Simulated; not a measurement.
# TiS: electron bands, by shell

TiS (space group P6̄m2, No. 187), a = 3.267 Å and c = 3.217 Å. Computed with LDA (a plane-wave cutoff of 420 eV and 12 × 12 × 12 k-points). The size of the dots shows how much of each state lies on each shell, as shares of the weight projected on atoms.

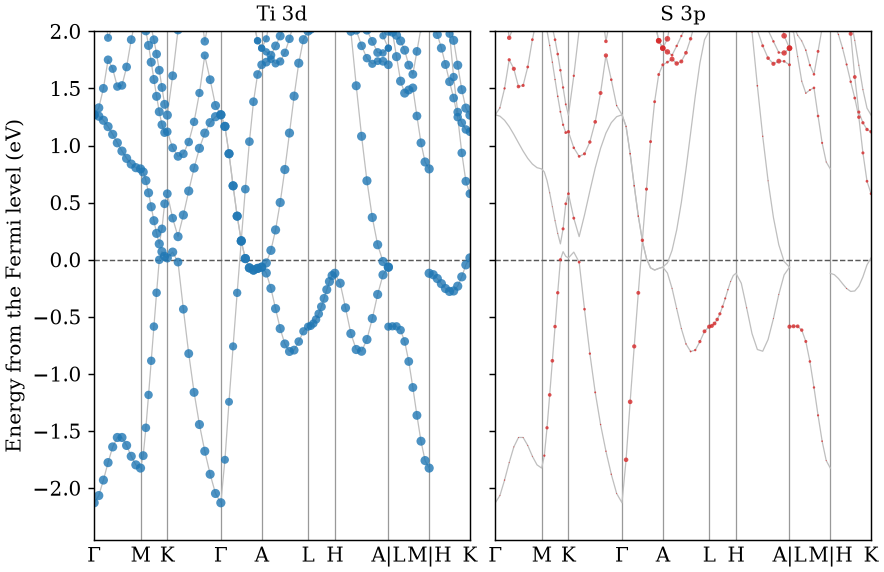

Within 0.3 eV of the Fermi level the states on these lines have 98 % of their weight on Ti 3d and 2 % on S 3p. The structure is taken as given: this run doesn't tell whether it is the form that the compound takes at room conditions.

Run time: 3.5 s on 4 threads of Arm Neoverse V2, shared host (SCF and bands, LDA, TiS, 2 atoms, k-mesh 12×12×12, cutoff 420 eV).
